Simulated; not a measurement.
# Charge state 0 of C_Li in LiF (Fm-3m)

Aim: the structure, spin and electronic states of C_Li in LiF (Fm-3m) with charge 0. The model is a cell of 54 host atoms with 1 Li taken out and 1 C put in.

Calculated with an electronic-structure code; plane-wave PAW DFT, PBEsol; relaxation and single points of a defect supercell.

## (1) Starting point

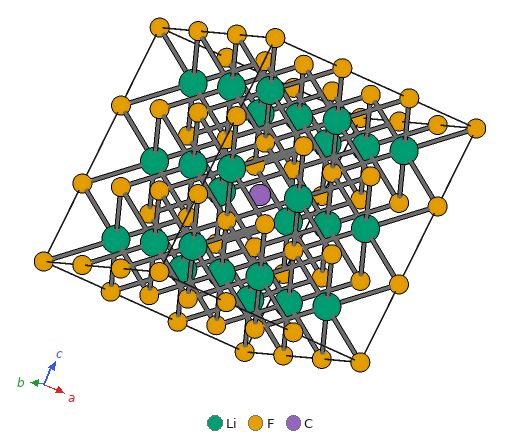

The cell as given, from a free direction (lithium teal, fluorine orange, carbon purple). Bonds to atoms that aren't drawn are left out. Some periodic images of atoms are drawn too.

The cell holds 54 atoms: 26 Li, 27 F and 1 C. Its edges and angles: a = 8.499 Å, b = 8.499 Å, c = 8.499 Å, α = 60.0°, β = 60.0°, γ = 60.0°. It derives from LiF (space group Fm-3m). Nearest the centre at fractional (0.667, 0.667, 0.333): C51 at 0.00 Å, F28 at 2.00 Å, F34 at 2.00 Å, F32 at 2.00 Å, F44 at 2.00 Å, F46 at 2.00 Å, F50 at 2.00 Å, Li13 at 2.83 Å.

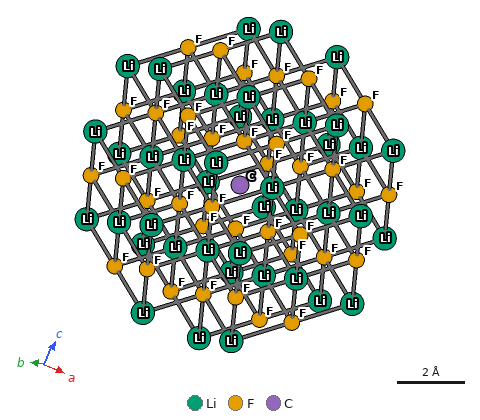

The atoms within 5 Å of the centre.

As a file:

```xyz
54
Lattice="0.0000 6.0099 6.0099 6.0099 0.0000 6.0099 6.0099 6.0099 0.0000" Properties=species:S:1:pos:R:3 pbc="T T T"
Li    0.0000    0.0000    0.0000
F     2.0033    2.0033    2.0033
Li    2.0033    2.0033    0.0000
F     4.0066    4.0066    2.0033
Li    4.0066    4.0066    0.0000
F     6.0099    6.0099    2.0033
Li    2.0033    0.0000    2.0033
F     4.0066    2.0033    4.0066
Li    4.0066    2.0033    2.0033
F     6.0099    4.0066    4.0066
Li    6.0099    4.0066    2.0033
F     8.0132    6.0099    4.0066
Li    4.0066    0.0000    4.0066
F     6.0099    2.0033    6.0099
Li    6.0099    2.0033    4.0066
F     8.0132    4.0066    6.0099
Li    8.0132    4.0066    4.0066
F    10.0165    6.0099    6.0099
Li    0.0000    2.0033    2.0033
F     2.0033    4.0066    4.0066
Li    2.0033    4.0066    2.0033
F     4.0066    6.0099    4.0066
Li    4.0066    6.0099    2.0033
F     6.0099    8.0132    4.0066
Li    2.0033    2.0033    4.0066
F     4.0066    4.0066    6.0099
Li    4.0066    4.0066    4.0066
F     6.0099    6.0099    6.0099
Li    6.0099    6.0099    4.0066
F     8.0132    8.0132    6.0099
Li    4.0066    2.0033    6.0099
F     6.0099    4.0066    8.0132
Li    6.0099    4.0066    6.0099
F     8.0132    6.0099    8.0132
Li    8.0132    6.0099    6.0099
F    10.0165    8.0132    8.0132
Li    0.0000    4.0066    4.0066
F     2.0033    6.0099    6.0099
Li    2.0033    6.0099    4.0066
F     4.0066    8.0132    6.0099
Li    4.0066    8.0132    4.0066
F     6.0099   10.0165    6.0099
Li    2.0033    4.0066    6.0099
F     4.0066    6.0099    8.0132
Li    4.0066    6.0099    6.0099
F     6.0099    8.0132    8.0132
Li    6.0099    8.0132    6.0099
F     8.0132   10.0165    8.0132
Li    4.0066    4.0066    8.0132
F     6.0099    6.0099   10.0165
C     6.0099    6.0099    8.0132
F     8.0132    8.0132   10.0165
Li    8.0132    8.0132    8.0132
F    10.0165   10.0165   10.0165
```

The host's dielectric constants go in as inputs: 2.09 for the electrons alone, 9.46 with the ions, from a response run on this crystal (DFPT, PBEsol) at that run's own cell.

The cell's shortest repeat is 8.5 Å.

The run is spin-polarised, with the moment locked to 1 μB.

## (2) Relaxation, PBEsol

Each atom starts 0.05 Å or so off its site in a random direction: a symmetric start keeps its symmetry, and would miss off-centre moves and Jahn–Teller distortions. Forces are taken at one point at (¼, ¼, ¼). The electron count is odd, so at least one spin is unpaired; this run locks the moment at 1 μB.

q0_M1.relax/input.yaml

```yaml
crystal:
  lattice:
    - [0.0, 2.00329385, 2.00329385]
    - [2.00329385, 0.0, 2.00329385]
    - [2.00329385, 2.00329385, 0.0]
  atoms:
    - { symbol: Li, position: [0.0, 0.0, 0.0] }
    - { symbol: F, position: [0.5, 0.5, 0.5] }
  supercell: [3, 3, 3]
  defects: [{ substitution: { at: 50, symbol: C } }]
basis:
  ecutwfc: 420
  xc_grid: 2
hamiltonian:
  xc: pbesol
  pseudopotentials: { kind: paw, paw: { folder: soft_1 }, xc_functional: pbe }
kpoints:
  mp_grid: { grid: [1, 1, 1], shift: [0.25, 0.25, 0.25] }
magnetization:
  spin_polarized: true
  initial_magnetization: 1
  spin_locking: { lock_magnetization: hard }
scf:
  occupations: { method: fixed }
  max_iter: 60
output:
  forces: true
  charged_corrections: { epsilon: 2.09, static_epsilon: 9.46 }
relax:
  f_tol: 0.02
  max_steps: 80
  random_displacement: { amplitude: 0.05, seed: 1832 }
checkpoint:
  write: "../q0_M1.relax.run"
  compress: false
  write_wavefunctions: true
  write_every: 100000
```

The run is started by

```console
> dft run input.yaml --threads 4 --pin off --max-ram 7536MiB --backend cpu --events-out ev --progress --plain --runs-dir out
```

Numbers of over 12 decimals in the logs are rounded to 6 here.

Log:

```text
[... repeated set-up lines and file paths are left out, and long positions are rounded to six places ...]
Engine: dft, aarch64-unknown-linux-gnu
Pseudopotentials: kind: paw
Pseudopotential: Li, paw, valence charge 3, recommended cutoff 420 eV (normal), soft_1/Li.paw
Pseudopotential: F, paw, valence charge 7, recommended cutoff 420 eV (normal), soft_1/F.paw
Pseudopotential: C, paw, valence charge 4, recommended cutoff 420 eV (normal), soft_1/C.paw
Functional definition: PBEsol
  exchange = pbesol_x
  correlation = pbesol_c
Crystal: 54 atoms, lattice volume = 434.138 Å³
Basis set: ecut = 420 eV, 8441 PW (Γ), exchange–correlation on 120×120×120 points (8 copies of the dense FFT grid, shifted against one another)
Bands: 190, of which v1, the nominal top of the filled ones, is band 136 counted from 1 (135 counted from 0)
Symmetry: 1 space group operations
k-points: 1
Non-local potential: Li, projectors of the file, l = 0: 3, l = 1: 2, l = 2: 1
Non-local potential: F, projectors of the file, l = 0: 2, l = 1: 2, l = 2: 1
Non-local potential: C, projectors of the file, l = 0: 2, l = 1: 2, l = 2: 1
PAW form: soft (Blöchl's): semilocal exchange-correlation on the pseudo side does not see the compensation charge
PAW frozen core: F, regenerated for the run's functional, and the local potential with it (the file was generated under x = pbe(κ = 0.804, μ = 0.219515), c = pbe(β = 0.066725))
PAW frozen core: C, regenerated for the run's functional, and the local potential with it (the file was generated under x = pbe(κ = 0.804, μ = 0.219515), c = pbe(β = 0.066725))
PAW one-centre angular grid: Li, 110 points (default); XC on 64 Gauss nodes
PAW one-centre angular grid: F, 110 points (default); XC on 64 Gauss nodes
PAW one-centre angular grid: C, 110 points (default); XC on 64 Gauss nodes
Initial density: superposition of atomic densities (chi_scale 0.1, normalization cell, long waves kept (reshape's long-wave potential 0.11 eV rms))
Starting moments: Σ|m| = 1 μB on 54 of 54 sites
Initial wavefunctions: pseudopotential atomic-orbital guess
Functional: x = pbesol(κ = 0.804, μ = 0.123457), c = pbesol(β = 0.046)
SCF iter   1: F=—  HF=-27206.105501 eV  |F-HF|=—  |Δ(HF+E_count)|=         —  Δρ=3.40e-2 (↑3.31e-2 ↓3.40e-2)  dr2=1.11e1  dr2_m=4.34e-1  M=1.000 μB ∫|m|=1.018 μB  β_m=0.30  ethr=3.10e-3  ⟨swp⟩=5.0  Hψ=1172  notcnv=0  defer=102
preconditioner: auto → Resta (q_TF=auto, 2.522 Å⁻¹)  ε∞=3.4  [insulator: Δε(μ)=0.148 eV  Ē_g=14.812 eV  n_scr=112 (ndim 8)  ℏωp=22.9 eV  f_vac=0.000  ε∞_Penn≈3.4]
spin=Collinear: Resta preconditioning applied to the charge; magnetization (m = ρ↑ − ρ↓) channel mixes plain (no charge-response kernel on spin).
SCF iter   2: F=—  HF=-27206.514927 eV  |F-HF|=—  |Δ(HF+E_count)|=   4.09e-1  Δρ=2.34e-2 (↑2.32e-2 ↓2.34e-2)  dr2=5.09e0  dr2_m=2.80e-1  M=1.000 μB ∫|m|=1.035 μB  β_m=0.59  ethr=3.10e-3  ⟨swp⟩=2.0  Hψ=401  notcnv=0  defer=104
SCF iter   3: F=—  HF=-27207.900387 eV  |F-HF|=—  |Δ(HF+E_count)|=    1.39e0  Δρ=6.95e-3 (↑6.95e-3 ↓6.31e-3)  dr2=5.09e-1  dr2_m=1.52e-2  M=1.000 μB ∫|m|=1.056 μB  β_m=0.61  ethr=1.88e-3  ⟨swp⟩=2.0  Hψ=448  notcnv=0  defer=104
SCF iter   4: F=—  HF=-27207.897177 eV  |F-HF|=—  |Δ(HF+E_count)|=   3.21e-3  Δρ=2.14e-3 (↑2.14e-3 ↓1.49e-3)  dr2=2.60e-2  dr2_m=3.13e-3  M=1.000 μB ∫|m|=1.062 μB  β_m=0.70  ethr=1.88e-4  ⟨swp⟩=2.5  Hψ=529  notcnv=0  defer=105
SCF iter   5: F=—  HF=-27207.912412 eV  |F-HF|=—  |Δ(HF+E_count)|=   1.52e-2  Δρ=1.50e-3 (↑1.50e-3 ↓6.47e-4)  dr2=8.18e-3  dr2_m=2.00e-3  M=1.000 μB ∫|m|=1.058 μB  β_m=0.85  ethr=9.59e-6  ⟨swp⟩=2.5  Hψ=504  notcnv=0  defer=105
SCF iter   6: F=—  HF=-27207.918148 eV  |F-HF|=—  |Δ(HF+E_count)|=   5.74e-3  Δρ=1.31e-3 (↑1.31e-3 ↓3.74e-4)  dr2=4.62e-3  dr2_m=1.63e-3  M=1.000 μB ∫|m|=1.052 μB  β_m=0.92  ethr=3.02e-6  ⟨swp⟩=2.5  Hψ=504  notcnv=0  defer=105
SCF iter   7: F=—  HF=-27207.918773 eV  |F-HF|=—  |Δ(HF+E_count)|=   6.25e-4  Δρ=7.20e-4 (↑7.20e-4 ↓2.61e-4)  dr2=1.36e-3  dr2_m=5.36e-4  M=1.000 μB ∫|m|=1.050 μB  β_m=0.96  ethr=1.70e-6  ⟨swp⟩=2.5  Hψ=555  notcnv=0  defer=105
SCF iter   8: F=—  HF=-27207.919443 eV  |F-HF|=—  |Δ(HF+E_count)|=   6.70e-4  Δρ=4.17e-4 (↑4.17e-4 ↓2.78e-4)  dr2=1.12e-3  dr2_m=8.21e-5  M=1.000 μB ∫|m|=1.047 μB  β_m=0.86  ethr=5.02e-7  ⟨swp⟩=2.5  Hψ=586  notcnv=0  defer=105
SCF iter   9: F=—  HF=-27207.919220 eV  |F-HF|=—  |Δ(HF+E_count)|=   2.23e-4  Δρ=2.45e-4 (↑2.45e-4 ↓1.09e-4)  dr2=2.11e-4  dr2_m=5.00e-5  M=1.000 μB ∫|m|=1.047 μB  β_m=0.93  ethr=4.12e-7  ⟨swp⟩=2.0  Hψ=502  notcnv=0  defer=105
SCF iter  10: F=—  HF=-27207.919238 eV  |F-HF|=—  |Δ(HF+E_count)|=   1.80e-5  Δρ=1.11e-4 (↑1.11e-4 ↓2.92e-5)  dr2=2.86e-5  dr2_m=1.28e-5  M=1.000 μB ∫|m|=1.047 μB  β_m=0.96  ethr=7.77e-8  ⟨swp⟩=2.0  Hψ=502  notcnv=0  defer=105
SCF iter  11: F=—  HF=-27207.919252 eV  |F-HF|=—  |Δ(HF+E_count)|=   1.39e-5  Δρ=9.60e-5 (↑9.60e-5 ↓3.21e-5)  dr2=2.67e-5  dr2_m=8.54e-6  M=1.000 μB ∫|m|=1.047 μB  β_m=0.98  ethr=3.69e-9  ⟨swp⟩=4.0  Hψ=961  notcnv=0
SCF iter  12: F=—  HF=-27207.919262 eV  |F-HF|=—  |Δ(HF+E_count)|=   9.56e-6  Δρ=5.88e-5 (↑5.88e-5 ↓4.01e-5)  dr2=1.74e-5  dr2_m=2.31e-6  M=1.000 μB ∫|m|=1.046 μB  β_m=0.96  ethr=9.85e-9  ⟨swp⟩=2.0  Hψ=500  notcnv=0  defer=105
SCF iter  13: F=—  HF=-27207.919263 eV  |F-HF|=—  |Δ(HF+E_count)|=   1.93e-6  Δρ=2.85e-5 (↑2.85e-5 ↓1.46e-5)  dr2=3.44e-6  dr2_m=5.48e-7  M=1.000 μB ∫|m|=1.046 μB  β_m=0.95  ethr=3.69e-9  ⟨swp⟩=2.0  Hψ=1030  notcnv=0
SCF iter  14: F=-27207.919263 eV  HF=-27207.919264 eV  |F-HF|=9.47e-7  |Δ(HF+E_count)|=   3.96e-7  Δρ=1.20e-5 (↑1.20e-5 ↓1.11e-5)  dr2=1.25e-6  dr2_m=4.44e-8  M=1.000 μB ∫|m|=1.046 μB  ethr=1.27e-9  ⟨swp⟩=3.0  Hψ=824  notcnv=0
SCF 1 converged in 14 iterations: F = -27207.919263 eV  dr2 = 1.25e-6
  greatest PAW one-centre occupation: 1.000 electrons in one spin orbital (limit 2), on the Li atom at site 0 (counted from 0), in its partial waves of l = 0
relax step   1: F+E_penalty+E_count = -27207.91926291 eV  Δ(F+E_penalty+E_count) = +0.000e0 eV  max|allowed force component| = 2.622e0 eV/Å  Δτ_max = 0.0000 Å  (14 SCF iters, dr2 threshold 1.00e-5 eV, accepted)
[... the SCF cycles and remarks between the steps are left out from here to the last step ...]
relax step   2: F+E_penalty+E_count = -27208.76355607 eV  Δ(F+E_penalty+E_count) = -8.443e-1 eV  max|allowed force component| = 1.295e0 eV/Å  Δτ_max = 0.1712 Å  (6 SCF iters, dr2 threshold 1.00e-4 eV, accepted)
relax step   3: F+E_penalty+E_count = -27209.11084401 eV  Δ(F+E_penalty+E_count) = -3.473e-1 eV  max|allowed force component| = 4.843e-1 eV/Å  Δτ_max = 0.1901 Å  (6 SCF iters, dr2 threshold 1.00e-4 eV, accepted)
[...]
relax step  18: F+E_penalty+E_count = -27209.53641286 eV  Δ(F+E_penalty+E_count) = -3.344e-5 eV  max|allowed force component| = 2.045e-2 eV/Å  Δτ_max = 0.0029 Å  (6 SCF iters, accepted)
relax step  19: F+E_penalty+E_count = -27209.53646782 eV  Δ(F+E_penalty+E_count) = -5.496e-5 eV  max|allowed force component| = 2.316e-2 eV/Å  Δτ_max = 0.0071 Å  (7 SCF iters, accepted)
relax step  20: F+E_penalty+E_count = -27209.53657113 eV  Δ(F+E_penalty+E_count) = -1.033e-4 eV  max|allowed force component| = 7.355e-3 eV/Å  Δτ_max = 0.0085 Å  (6 SCF iters, dr2 threshold 5.36e-7 eV, accepted)
relax step  21: F+E_penalty+E_count = -27209.53657116 eV  Δ(F+E_penalty+E_count) = -2.531e-8 eV  max|allowed force component| = 7.314e-3 eV/Å  Δτ_max = 0.0000 Å  (3 SCF iters, accepted)
relax step  22: F+E_penalty+E_count = -27209.53669145 eV  Δ(F+E_penalty+E_count) = -1.203e-4 eV  max|allowed force component| = 1.993e-2 eV/Å  Δτ_max = 0.0138 Å  (8 SCF iters, accepted)
relax step  23: F+E_penalty+E_count = -27209.53681762 eV  Δ(F+E_penalty+E_count) = -1.262e-4 eV  max|allowed force component| = 6.404e-2 eV/Å  Δτ_max = 0.0380 Å  (8 SCF iters, accepted)
relax step  24: F+E_penalty+E_count = -27209.53826137 eV  Δ(F+E_penalty+E_count) = -1.444e-3 eV  max|allowed force component| = 2.328e-2 eV/Å  Δτ_max = 0.0380 Å  (6 SCF iters, dr2 threshold 4.10e-6 eV, accepted)
relax step  25: F+E_penalty+E_count = -27209.52809763 eV  Δ(F+E_penalty+E_count) = +1.016e-2 eV  max|allowed force component| = 2.457e-1 eV/Å  Δτ_max = 0.1246 Å  (9 SCF iters, rejected (line search))
relax step  26: F+E_penalty+E_count = -27209.54005300 eV  Δ(F+E_penalty+E_count) = -1.792e-3 eV  max|allowed force component| = 2.209e-2 eV/Å  Δτ_max = 0.0623 Å  (8 SCF iters, accepted)
SCF iter   1: F=—  HF=-27209.539432 eV  |F-HF|=—  |Δ(HF+E_count)|=         —  Δρ=4.31e-4 (↑4.31e-4 ↓3.03e-4)  dr2=7.11e-4  dr2_m=2.40e-4  M=1.000 μB ∫|m|=1.062 μB  β_m=0.30  ethr=2.26e-6  ⟨swp⟩=4.5  Hψ=712  notcnv=0  defer=105
SCF iter   2: F=—  HF=-27209.539520 eV  |F-HF|=—  |Δ(HF+E_count)|=   8.85e-5  Δρ=3.08e-4 (↑3.08e-4 ↓2.08e-4)  dr2=3.08e-4  dr2_m=1.28e-4  M=1.000 μB ∫|m|=1.062 μB  β_m=0.60  ethr=2.63e-7  ⟨swp⟩=2.0  Hψ=561  notcnv=0  defer=102
SCF iter   3: F=—  HF=-27209.539668 eV  |F-HF|=—  |Δ(HF+E_count)|=   1.48e-4  Δρ=6.82e-5 (↑6.82e-5 ↓6.00e-5)  dr2=3.60e-5  dr2_m=4.18e-6  M=1.000 μB ∫|m|=1.062 μB  β_m=0.56  ethr=1.14e-7  ⟨swp⟩=2.0  Hψ=502  notcnv=0  defer=102
SCF iter   4: F=—  HF=-27209.540246 eV  |F-HF|=—  |Δ(HF+E_count)|=   5.78e-4  Δρ=1.67e-5 (↑1.67e-5 ↓1.61e-5)  dr2=1.81e-6  dr2_m=4.46e-7  M=1.000 μB ∫|m|=1.062 μB  β_m=0.72  ethr=1.33e-8  ⟨swp⟩=2.0  Hψ=498  notcnv=0  defer=101
SCF iter   5: F=—  HF=-27209.540247 eV  |F-HF|=—  |Δ(HF+E_count)|=   7.24e-7  Δρ=4.79e-6 (↑4.33e-6 ↓4.79e-6)  dr2=1.28e-7  dr2_m=3.50e-8  M=1.000 μB ∫|m|=1.062 μB  β_m=0.81  ethr=6.67e-10  ⟨swp⟩=2.0  Hψ=498  notcnv=0  defer=101
iter 6 did not close the SCF: its close was put off for a magnetic moment that had not settled (scf_convergence_deferred on its scf_iter line)
SCF iter   6: F=-27209.540247 eV  HF=-27209.540247 eV  |F-HF|=5.41e-8  |Δ(HF+E_count)|=   8.89e-8  Δρ=2.91e-6 (↑2.91e-6 ↓2.60e-6)  dr2=6.98e-8  dr2_m=3.15e-9  M=1.000 μB ∫|m|=1.062 μB  β_m=0.69  ethr=3.69e-11  ⟨swp⟩=3.5  Hψ=879  notcnv=0
SCF iter   7: F=-27209.540247 eV  HF=-27209.540247 eV  |F-HF|=5.93e-10  |Δ(HF+E_count)|=   1.15e-8  Δρ=6.68e-7 (↑5.21e-7 ↓6.68e-7)  dr2=1.72e-9  dr2_m=7.29e-10  M=1.000 μB ∫|m|=1.062 μB  ethr=2.58e-11  ⟨swp⟩=1.5  Hψ=887  notcnv=0
SCF 27 converged in 7 iterations: F = -27209.540247 eV  dr2 = 1.72e-9
relax step  27: F+E_penalty+E_count = -27209.54024691 eV  Δ(F+E_penalty+E_count) = -1.939e-4 eV  max|allowed force component| = 4.769e-3 eV/Å  Δτ_max = 0.0074 Å  (7 SCF iters, accepted)
NSCF: frozen V_eff on 1 k-points
the band table was solved once a step of the walk had ended and its energy, with any forces and stress, was formed, with the checks that follow a solve (1829 applications of the Hamiltonian). They found nothing against the state; [...]
SCF converged after 7 iterations
Stability checked in part: among states of this total moment the steps that led to this state did not find it unstable. No probe was made; neither looks for a lower state of another moment (fixed_total_moment; see scf.lower_state_search)
Magnetization: 1.0000 μB (136.0000 up, 135.0000 down)
Absolute magnetization: 1.0638 μB (∫|ρ↑−ρ↓|, with the PAW one-centre terms)
Spin contamination: 0.0041 ħ² per cell (⟨S²⟩ above its minimum at these occupations)
Per-site moments (μB) at R_I (Å): [(0.000758095, 0.742141), (-9.109460733911016e-5, 0.755933), (3.566919963910628e-5, 0.822824), [... 51 left out ...]
Free energy (F): -27209.540247 eV
Harris-Foulkes:  -27209.540247 eV  (|F-HF|=5.93e-10)
Internal energy: -27209.540247 eV  (E = F + TS)
E sigma→0 (E₀):  -27209.540247 eV
Fermi energy:    5.492250 (↑ 5.492250, ↓ 3.191106) eV
--- Per-component energies (eV) ---
  E_band       = -3063.502462
  E_kinetic    = 5887.791428
  E_local      = -17584.412443  (includes V_loc(G=0)·N_el)
  E_nonlocal   = 1888.899626
  E_hartree    = 6092.721904
  E_xc         = -2353.192178
  E_vxc        = -3037.343080  (∫ρ·V_xc dr)
  E_paw        = -6037.455815  (= ΣΔE_a)
  E_vpaw       = -2403.907743  (= ΣTr[D̂ρ^β])
  E_aug_tail   = 0.026165  (compensation charges beyond the density's cutoff)
  E_ewald      = -15105.085986
  E_core_change = 1.167052  (= ΣΔE_core)
  E_smearing   = -0.000000  (= −TS)
  E_closure    = 0.000000  (closes the sum)
  Σ components = -27209.540247   (vs F -27209.540247, Δ=0.00e0)
--- Forces (eV/Å), atoms counted from 1 ---
  atom   1  Li     0.00026708    -0.00081756     0.00022863
  atom   2  F     -0.00048356     0.00032548    -0.00029056
  [... 25 atoms left out ...]
  atom  28  F      0.00004869     0.00146989    -0.00048701
  [... 3 atoms left out ...]
  atom  32  F      0.00165537    -0.00118882     0.00138251
  [... 1 atom left out ...]
  atom  34  F     -0.00476867    -0.00131964     0.00028378
  atom  35  Li    -0.00093583     0.00122046    -0.00033619
  [... 8 atoms left out ...]
  atom  44  F     -0.00020229     0.00023882    -0.00013225
  [... 1 atom left out ...]
  atom  46  F      0.00052457    -0.00204042     0.00035196
  atom  47  Li    -0.00016084     0.00009181    -0.00042984
  [... 2 atoms left out ...]
  atom  50  F      0.00107555    -0.00056689    -0.00235258
  atom  51  C      0.00117132     0.00417788     0.00177783
  [... 1 atom left out ...]
  atom  53  Li     0.00053875     0.00044743    -0.00021349
  [... 1 atom left out ...]
  max |Σ_I F_I| component: 1.61e-5 eV/Å
--- Band table (eV) ---
  k-point 0 ↑: bands = ["-39.3071", "-39.2532", "-39.2359", "-39.2209", [... 182 left out ...] "18.4038", "18.4542", "18.5728", "18.6242"]
  k-point 0 ↓: bands = ["-39.3075", "-39.2531", "-39.2358", "-39.2210", [... 182 left out ...] "18.4227", "18.4832", "18.5922", "18.6507"]
--- Relaxed structure (27 steps of the walk, 25 accepted, 0 SCFs on fresh bases) ---
  F+E_penalty+E_count = -27209.54024691 eV   max|allowed force component| = 4.769e-3 eV/Å
  atoms:
    - { symbol: Li, position: [0.010608, 0.002768, -0.006225] }
    - { symbol: F, position: [0.167361, 0.166572, 0.164968] }
    [... 25 atoms left out ...]
    - { symbol: F, position: [0.482547, 0.447476, 0.537487] }
    [... 3 atoms left out ...]
    - { symbol: F, position: [0.501233, 0.862253, 0.176240] }
    [... 1 atom left out ...]
    - { symbol: F, position: [0.501046, 0.852524, 0.461433] }
    - { symbol: Li, position: [0.330466, 0.645131, 0.671422] }
    [... 8 atoms left out ...]
    - { symbol: F, position: [0.846363, 0.487414, 0.152707] }
    [... 1 atom left out ...]
    - { symbol: F, position: [0.844430, 0.488662, 0.512585] }
    - { symbol: Li, position: [0.668759, 0.337002, 0.658651] }
    [... 2 atoms left out ...]
    - { symbol: F, position: [0.859983, 0.854033, 0.143384] }
    - { symbol: C, position: [0.589289, 0.720195, 0.339410] }
    [... 1 atom left out ...]
    - { symbol: Li, position: [0.682604, 0.652689, 0.667785] }
    [... 1 atom left out ...]
```

It took 3.2 min on 4 threads of Arm Neoverse V1, shared host; peak memory 1.2 GiB.

(Part 1 of 2 ends here.)

[Logs are printed without paths, hosts, clocks, repeated set-up lines and the standing remarks that a program may print on its own settings, such as how far it seeks lower states.]

[Hosts, paths, dates, database ids (printed as entryN), source tags and the programs' standing remarks are cut or masked in the printed files.]

[A defect's name tells the site on which it was built; relaxed atoms can leave that site.]

[For some hosts the program warned that the k-mesh of the response run may be too coarse for force constants and the static dielectric constant; such warnings are not shown here.]
